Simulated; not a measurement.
# How little is enough? Convergence of the optics of AgI (Iodargyrite)

Which mesh, basis and number of bands does the spectrum of AgI (Iodargyrite) need?

Method: DFT, PBE, plane-wave PAW, default files, scalar-relativistic, independent-particle optical response without local fields.

The database entry behind the starting cell is an old determination (1935), so it need not match the best structure at ambient conditions.

## 1. The structure

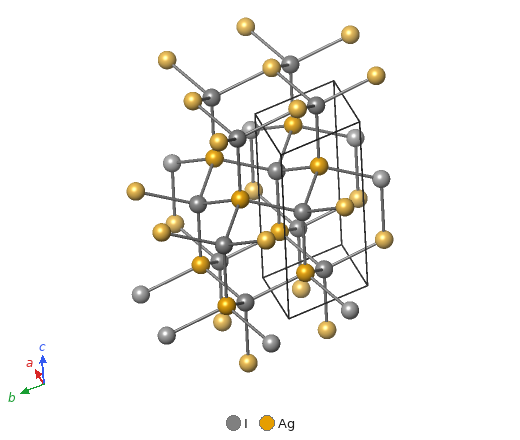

The cell as given, from a free direction (iodine grey, silver orange). 2×2×1 cells are drawn. Some periodic images of atoms are drawn too.

## 2. Ground state and bands

First the ground state: is it a metal or has it a gap?

Input file input.yaml:

```yaml
crystal:
  lattice:
    - [4.59, 0.0, 0.0]
    - [-2.295, 3.9750566034, 0.0]
    - [0.0, 0.0, 7.52]
  atoms:
    - { symbol: I, position: [0.3333333333, 0.6666666667, 0.5] }
    - { symbol: I, position: [0.6666666667, 0.3333333333, 0.0] }
    - { symbol: Ag, position: [0.3333333333, 0.6666666667, 0.13] }
    - { symbol: Ag, position: [0.6666666667, 0.3333333333, 0.63] }
kpoints:
  mp_grid: { grid: [6, 6, 3] }
  band_path:
    path:
      - [[0.0, 0.0, 0.0], [0.5, 0.0, 0.0], [0.33333333, 0.33333333, 0.0], [0.0, 0.0, 0.0], [0.0, 0.0, 0.5], [0.5, 0.0, 0.5], [0.33333333, 0.33333333, 0.5], [0.0, 0.0, 0.5]]
      - [[0.5, 0.0, 0.5], [0.5, 0.0, 0.0]]
      - [[0.33333333, 0.33333333, 0.0], [0.33333333, 0.33333333, 0.5]]
    npoints: 5
scf:
  occupations: { method: fermi_dirac, width: 0.05 }
  n_extra_bands: 8
hamiltonian:
  xc: pbe
  pseudopotentials: { kind: paw }
output:
  forces: true
  stress: true
  populations: true
  write_bands: true
```

Run with:

```sh
$ dft run input.yaml --threads 4 --pin off --max-ram 8192MiB --backend cpu --events-out ev --progress --plain --runs-dir out
```

What it wrote:

```text
[...]
Crystal: 4 atoms, lattice volume = 137.206 Å³
Basis set: ecut = 420 eV, 2731 PW (Γ), exchange–correlation on 64×64×108 points (8 copies of the dense FFT grid, shifted against one another)
Bands: 44, of which v1, the nominal top of the filled ones, is band 36 counted from 1 (35 counted from 0)
[...]
Space group: P63mc (ITA 186), of the structure as read, at distance tolerance 5.2e-5 Å
k-points: 14 of 108 (time reversal used)
[...]
preconditioner: auto → Resta (q_TF=auto, 2.450 Å⁻¹)  ε∞=4.9  [insulator: Δε(μ)=1.371 eV  Ē_g=9.638 eV  σ=0.050 eV  W_gap=1.00  n_scr=34 (ndim 8)  ℏωp=19.0 eV  f_vac=0.219  D(μ)=0.00/eV (n_scr^D=0)  ε∞_Penn≈4.9]
[...]
SCF 1 converged in 7 iterations: F = -30207.962303 eV  dr2 = 5.12e-8
[...]
SCF converged after 7 iterations
Free energy (F): -30207.962303 eV
[...]
Fermi energy:    7.487984 eV
[...]
```

The job ended after 4.9 s (4 threads of Arm Neoverse V2, shared host; peak memory 0.54 GiB; 19 s of CPU time).

There is a gap, 1.38 eV on the path, so no carriers' term is needed. The cell is left with a pressure of 1.8 GPa and forces up to 0.08 eV/Å, as it stands unrelaxed at this level.

## 3. Spectrum

With the density converged, the vertical transitions are summed over the zone.

input.yaml, the sections that differ from step 2:

```yaml
kpoints:
  mp_grid: { grid: [6, 6, 3] }
scf:
  occupations: { method: fixed }
output:
  optics:
    e_range: [0, 15]
    de: 0.05
    sigma: 0.15
    nscf_kmesh: { grid: [9, 9, 5] }
    bands: { spectra_wanted_up_to: 15 }
# crystal, hamiltonian: as in step 2
```

What it wrote:

```text
[...]
Crystal: 4 atoms, lattice volume = 137.206 Å³
Basis set: ecut = 420 eV, 2731 PW (Γ)
Bands: 44, of which v1, the nominal top of the filled ones, is band 36 counted from 1 (35 counted from 0)
[...]
k-points: 14 of 108 (time reversal used)
[...]
SCF 1 converged in 11 iterations: F = -30207.962313 eV  dr2 = 4.97e-12
[...]
SCF converged after 11 iterations
Free energy (F): -30207.962313 eV
[...]
Fermi energy:    6.773353 eV
[...]
(head of the table of spectra)
# eps_inf(xx yy zz) = 5.608032 5.608032 5.744758
# eps_inf_bands = all
# eps_inf_summed_bands(xx yy zz) = 5.457133 5.457133 5.594468
# eps_inf_completed(xx yy zz) = 5.608032 5.608032 5.744758
# k_sum = mesh_cells
# eps2_relative_error = 0.0008
# eps_inf_relative_error = 0.0038
# f_sum_n_eff(xx yy zz) = 32.591703 32.591703 32.620668 of n_electrons = 72.000000
# f_sum_n_eff_momentum_only(xx yy zz) = 19.298972 19.298972 19.381568
# n_bands = 80
# n_bands_set_by = photon_energy
# valid_up_to_ev = 23.411894
# evaluated_top_ev = 115.850000
# all_electron_strengths = true
# band_completion = completed
# lanczos_steps = 8
# wanted_up_to_ev = 15.000000
# change_inside_cells = 0.0004 (estimated)
```

Elapsed: 66 s, on 4 threads; peak memory 1.6 GiB; 4.3 min of CPU time.

The Im ε has structure finer than the step of the table below, so its rows give means over 1 eV, whole bins alone (the curve runs from 0 to 15 eV). Peaks (eV: height): E ∥ x or y 6.0: 9.19; E ∥ z 4.2: 6.41, 6.1: 9.39, 7.1: 8.20.

The Im ε by photon energy; means over each step:

```tsv
photon energy (eV)	E ∥ x or y	E ∥ z
1	0.0694	0.0567
2	0.999	1.11
3	1.67	1.69
4	3.97	4.64
5	4.39	4.38
6	7.22	7.45
7	7.51	7.23
8	4.41	4.42
9	2.64	2.95
10	1.86	1.81
11	1.41	1.23
12	1.03	1.01
13	0.936	0.902
14	0.894	0.958
```

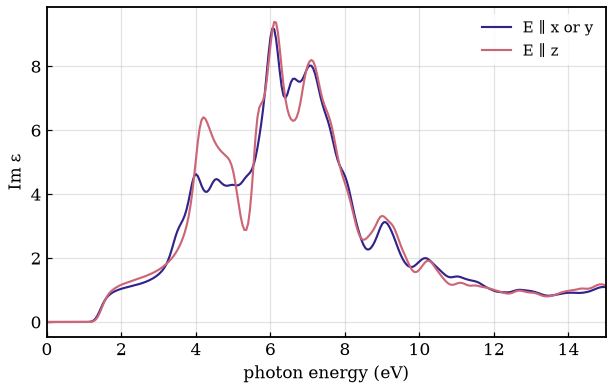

Im ε, plotted against photon energy.

## 4. K-mesh of the sum at mesh points

A plain sum over mesh points converges slowly, because sharp features of the joint density of states are sampled at few places.

input.yaml: that of step 3 with these lines changed.

```diff
@@ -22,3 +22,4 @@
     sigma: 0.15
-    nscf_kmesh: { grid: [9, 9, 5] }
+    nscf_kmesh: { grid: [4, 4, 2] }
+    kdotp_interpolation: "off"
     bands: { spectra_wanted_up_to: 15 }
```

The other runs of the series differ from it in this setting alone.

```tsv
k-mesh of the sum at mesh points	electronic dielectric constant ε∞, mean over x, y and z (by symmetry where fewer were run)	against the last (%)	curve against the last (%)	time	memory (GiB)
4×4×2	6.855	+21.24	44.0	7 s	0.55
5×5×3	6.099	+7.86	25.8	8.7 s	0.56
6×6×3	5.911	+4.54	18.8	10 s	0.59
8×8×5	5.7	+0.81	11.8	18 s	0.73
11×11×6	5.663	+0.15	6.6	35 s	1.2
15×15×8	5.654	+0.00	0.0	71 s	2.1
```

The curve's departure is the area between Im ε of a run and of the last, over the area under the last, as far as both reach. Times are for 4 threads of Arm Neoverse V2, shared host.

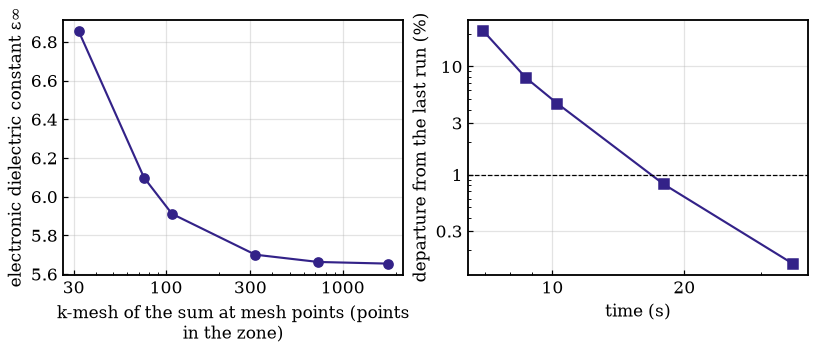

The result against the k-mesh of the sum at mesh points, and its departure from the last run against time; the dashed line marks 1 %.

The Im ε, E ∥ x or y has structure finer than the step of the table below, so its rows give means over 1 eV, whole bins alone (the curve runs from 0 to 15 eV). Peaks (eV: height): 4×4×2 1.4: 10.6, 3.1: 10.9, 4.3: 12.4, 5.0: 9.58, 5.8: 7.53, 6.2: 9.77, 6.5: 9.14; 8×8×5 2.0: 1.89, 2.5: 2.05, 3.3: 3.92, 4.0: 6.44, 4.8: 5.66, 6.0: 9.53, 7.1: 8.42; 15×15×8 4.0: 4.96, 6.0: 9.21, 7.1: 8.19.

The runs together, line E ∥ x or y. The Im ε, E ∥ x or y by photon energy; means over each step:

```tsv
photon energy (eV)	4×4×2	8×8×5	15×15×8
1	2.53	0.253	0.0681
2	0.361	0.922	0.994
3	3.36	1.87	1.65
4	4.31	3.72	4.00
5	4.78	4.33	4.40
6	6.75	7.32	7.20
7	6.26	7.44	7.52
8	5.15	4.48	4.43
9	2.98	2.69	2.63
10	1.71	1.81	1.85
11	1.63	1.44	1.41
12	0.745	0.993	1.04
13	0.901	0.970	0.934
14	1.04	0.904	0.895
```

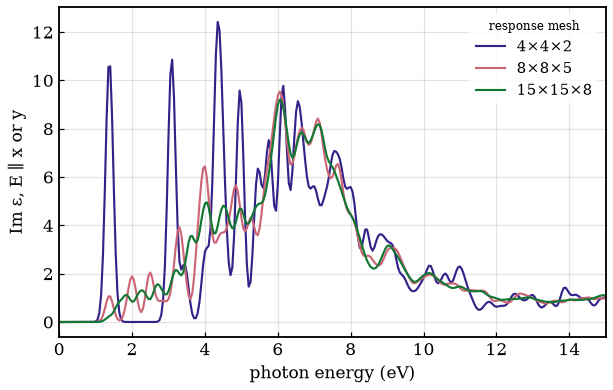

Im ε, E ∥ x or y, plotted against photon energy.

From 8×8×5 on, the result stays within 1 % of the last run, at 25 % of its time. The curve still moves by 7 % between the last two runs.

## 5. K-mesh with k·p interpolation

Interpolation inside the mesh's cells should converge on much coarser meshes.

input.yaml: that of step 4 with these lines changed.

```diff
@@ -22,4 +22,3 @@
     sigma: 0.15
-    nscf_kmesh: { grid: [4, 4, 2] }
-    kdotp_interpolation: "off"
+    nscf_kmesh: { grid: [3, 3, 2] }
     bands: { spectra_wanted_up_to: 15 }
```

The other runs of the series differ from it in this setting alone.

```tsv
k-mesh with k·p interpolation	electronic dielectric constant ε∞, mean over x, y and z (by symmetry where fewer were run)	against the last (%)	main peak (eV)	curve against the last (%)	time	memory (GiB)
3×3×2	5.659	+0.10	6.07	0.2	17 s	0.93
6×6×3	5.654	+0.02	6.07	0.1	59 s	1.2
9×9×5	5.654	+0.00	6.07	0.0	66 s	1.6
12×12×6	5.653	+0.00	6.07	0.0	1.9 min	2.3
```

Times are for 4 threads of Arm Neoverse V2, shared host.

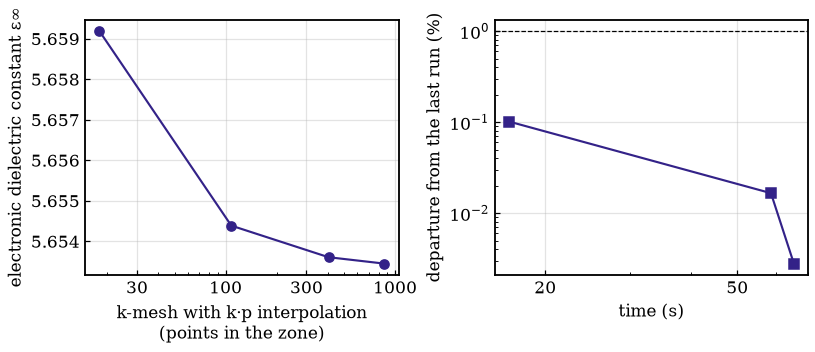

The result against the k-mesh with k·p interpolation, and its departure from the last run against time; the dashed line marks 1 %.

The runs together, line E ∥ x or y. The Im ε, E ∥ x or y by photon energy; read off at these points:

```tsv
photon energy (eV)	3×3×2	9×9×5	12×12×6
1	5.1e-5	5.3e-5	5.3e-5
2	1.04	1.04	1.04
3	1.49	1.50	1.50
4	4.62	4.63	4.63
5	4.30	4.29	4.29
6	8.92	8.91	8.92
7	7.98	7.96	7.96
8	4.58	4.57	4.57
9	3.08	3.07	3.07
10	1.90	1.90	1.90
11	1.43	1.43	1.42
12	0.984	0.978	0.977
13	0.971	0.966	0.966
14	0.917	0.915	0.914
15	1.09	1.09	1.09
```

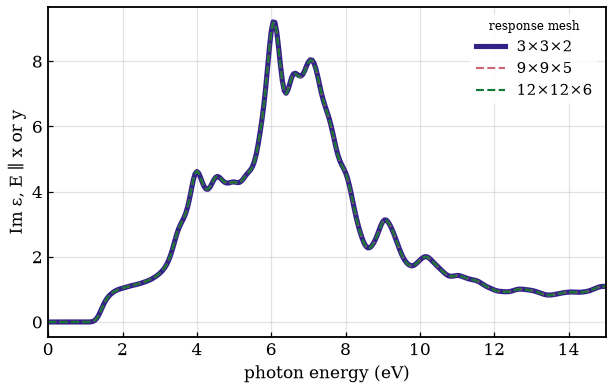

Im ε, E ∥ x or y against photon energy.

Even the cheapest run, 3×3×2, lies within 1 % of the last. The whole curve is within 5 % from 3×3×2 on.

## 6. Number of bands

Each empty band adds transitions at higher energy and a little to the static response.

input.yaml: that of step 5 with these lines changed.

```diff
@@ -22,3 +22,3 @@
     sigma: 0.15
-    nscf_kmesh: { grid: [3, 3, 2] }
-    bands: { spectra_wanted_up_to: 15 }
+    nscf_kmesh: { grid: [9, 9, 5] }
+    bands: { spectra_wanted_up_to: 6 }
```

The other runs of the series differ from it in this setting alone.

```tsv
number of bands	ε∞ from the summed bands alone	against the last (%)	main peak (eV)	time	memory (GiB)
52 bands	5.333	-5.49	6.07	44 s	1.3
64 bands	5.443	-3.54	6.07	57 s	1.5
80 bands	5.503	-2.47	6.07	66 s	1.6
118 bands	5.597	-0.81	6.07	88 s	1.7
184 bands	5.642	+0.00	6.07	2.4 min	2
```

Times are for 4 threads of Arm Neoverse V2, shared host.

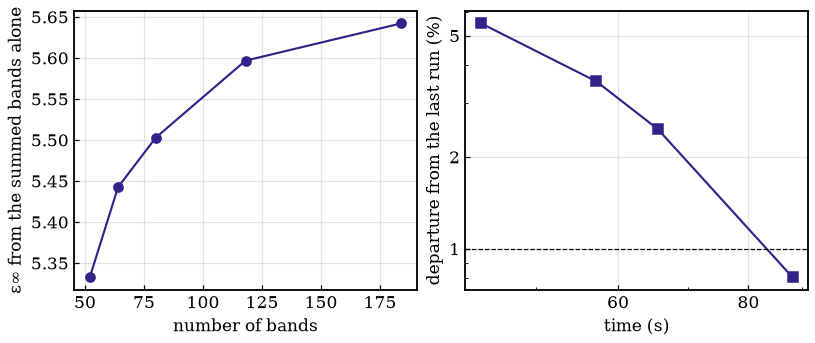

The result against the number of bands, and its departure from the last run against time; the dashed line marks 1 %.

The Im ε, E ∥ x or y, 52 bands = 80 bands = 184 bands has structure finer than the step of the table below, so its rows give means over 0.5 eV, whole bins alone (the curve runs from 0 to 7.65 eV). Peaks (eV: height): 6.05: 9.19.

The runs together, line E ∥ x or y. Table of Im ε, E ∥ x or y, 52 bands = 80 bands = 184 bands by photon energy; means over each step:

```tsv
photon energy (eV)	Im ε, E ∥ x or y, 52 bands = 80 bands = 184 bands
0.5	0
1.0	0.00477
1.5	0.521
2.0	1.03
2.5	1.20
3.0	1.53
3.5	2.77
4.0	4.26
4.5	4.31
5.0	4.29
5.5	4.97
6.0	8.15
6.5	7.39
7.0	7.79
```

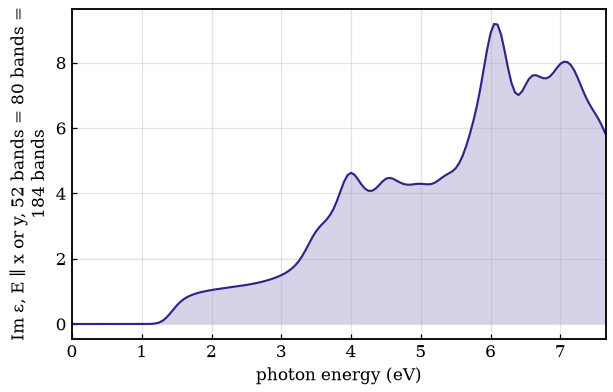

Im ε, E ∥ x or y, 52 bands = 80 bands = 184 bands, plotted against photon energy.

From 118 bands on, the result stays within 1 % of the last run, at 61 % of its time. With the program's estimate for the higher bands added, the runs give 5.654 to 5.654, so the estimate removes most of this error.

## 7. Basis size

The basis has to describe filled and empty states alike.

input.yaml: that of step 6 with these lines changed.

```diff
@@ -17,2 +17,4 @@
   pseudopotentials: { kind: paw }
+basis:
+  ecutwfc: 230.0
 output:
@@ -23,2 +25,2 @@
     nscf_kmesh: { grid: [9, 9, 5] }
-    bands: { spectra_wanted_up_to: 6 }
+    bands: { spectra_wanted_up_to: 15 }
```

The other runs of the series differ from it in this setting alone.

```tsv
basis size	electronic dielectric constant ε∞, mean over x, y and z (by symmetry where fewer were run)	against the last (%)	main peak (eV)	curve against the last (%)	time	memory (GiB)
230 eV	5.472	-3.21	6.20	6.9	45 s	1.4
290 eV	5.628	-0.44	6.09	0.9	51 s	1.5
360 eV	5.653	+0.00	6.07	0.0	58 s	1.5
420 eV	5.654	+0.01	6.07	0.0	66 s	1.6
520 eV	5.653	+0.00	6.07	0.0	76 s	1.8
670 eV	5.653	+0.00	6.07	0.0	1.7 min	1.9
```

Times are for 4 threads of Arm Neoverse V2, shared host.

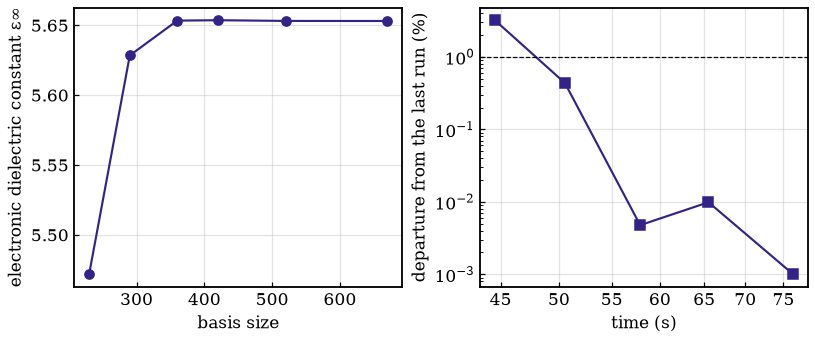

The result against the basis size, and its departure from the last run against time; the dashed line marks 1 %.

From 290 eV on, the result stays within 1 % of the last run, at 49 % of its time. The whole curve is within 5 % from 290 eV on.

## 8. K-mesh of the static perturbation run

This series holds local fields and the functional's kernel, unlike the sums above. Perturbation theory needs no empty bands, but the field response converges with the mesh more slowly than the energy.

input.yaml, the sections that differ from step 7:

```yaml
kpoints:
  mp_grid: { grid: [3, 3, 2] }
dielectric:
  field_mesh: kpoints
# crystal, scf, hamiltonian: as in step 7
# basis: removed
# output: removed
```

The other runs of the series differ from it in this setting alone.

```tsv
k-mesh of the static perturbation run	electronic dielectric constant ε∞, mean over x, y and z (by symmetry where fewer were run)	against the last (%)	time	memory (GiB)
3×3×2	4.802	-7.70	7.1 s	0.57
4×4×2	4.962	-4.62	12 s	0.66
6×6×3	5.147	-1.06	28 s	0.99
8×8×4	5.202	+0.00	66 s	1.7
```

Times are for 4 threads of Arm Neoverse V2, shared host.

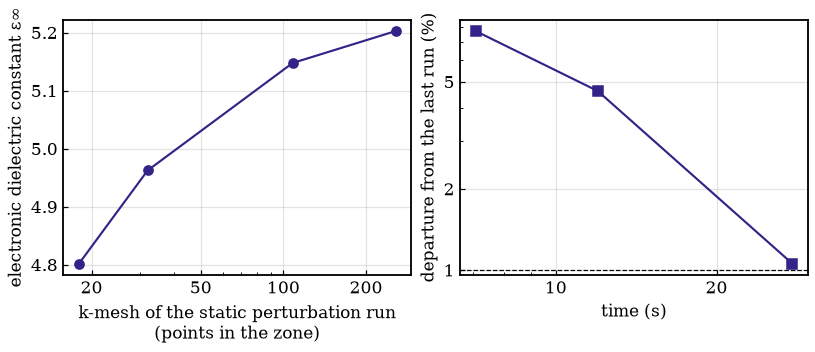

The result against the k-mesh of the static perturbation run, and its departure from the last run against time; the dashed line marks 1 %.

The last two runs still differ by 1.1 %, so the k-mesh of the static perturbation run isn't converged to 1 % within this series.

## 9. What came out

```yaml
k_mesh_of_the_sum_at_mesh_points: 8×8×5 (5.700, 18 s)
k_mesh_with_k_p_interpolation: 3×3×2 (5.659, 17 s)
number_of_bands: 118 bands (5.597, 88 s)
basis_size: 290 eV (5.628, 51 s)
k_mesh_of_the_static_perturbation_run: not converged (5.202, 66 s)
```

In words: Settings that hold the static response within 1 %: k-mesh of the sum at mesh points: 8×8×5; number of bands (summed bands alone): 118 bands; basis size: 290 eV; k-mesh with k·p interpolation: 3×3×2. Not converged here: k-mesh of the static perturbation run. The static response is most sensitive to the k-mesh of the sum at mesh points, where the cheapest run is off by 21.2 %. For the whole curve within 5 %: k-mesh with k·p interpolation: 3×3×2; basis size: 290 eV. Converging each setting alone doesn't prove that they hold together. Convergence concerns the numerics only. In the base spectrum excitons and phonon-assisted transitions are missing, and so are local fields; PBE gaps are as a rule too small, which pulls the onset down and ε∞ up. In the base run ε includes the program's bounded estimate of what the bands above those summed add. Spin-orbit coupling is left out although heavy atoms are present.

[Logs are printed without paths, hosts, clocks, repeated set-up lines and the standing remarks that a program may print on its own settings, such as how far it seeks lower states.]

[Hosts, paths, dates, database ids (printed as entryN), source tags and the programs' standing remarks are cut or masked in the printed files.]
